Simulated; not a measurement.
# GdY₃: which moments are parallel?

GdY₃ (space group Pm3̄m, No. 221). Collinear spins, LDA+U. Red arrows stand for moments up, blue ones for moments down; the arrows' direction in space is only a way to draw them. Other atoms are drawn small. Thin lines mark a cell that repeats in the calculation.

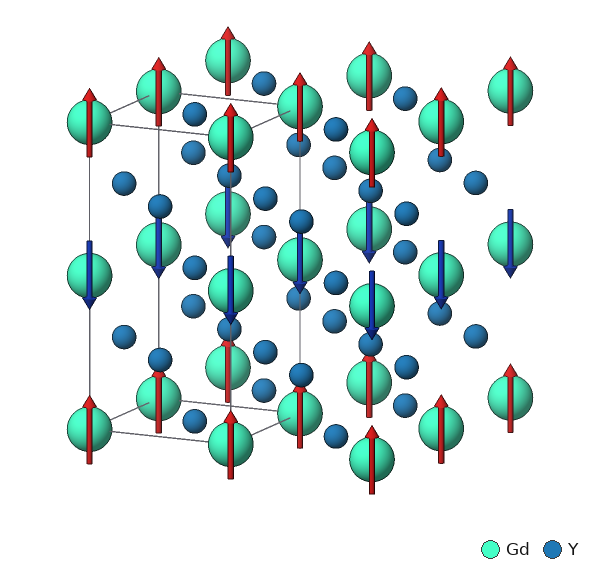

The Gd atoms carry 7.37 μB each, as the program attributes them to the atoms. Counted once each, as many moments point up as down, so the order is antiferromagnetic; the picture shows some atoms more than once. Seen from any one Gd atom, of the 6 Gd at 5.10 Å, 4 are parallel and 2 antiparallel. One run doesn't tell whether another order has a lower energy.

The run (SCF, LDA+U, spin-polarised, GdY3, 8 atoms, k-mesh 10×10×5, cutoff 420 eV) took 51 s on 2 threads of Arm Neoverse V2, shared host.
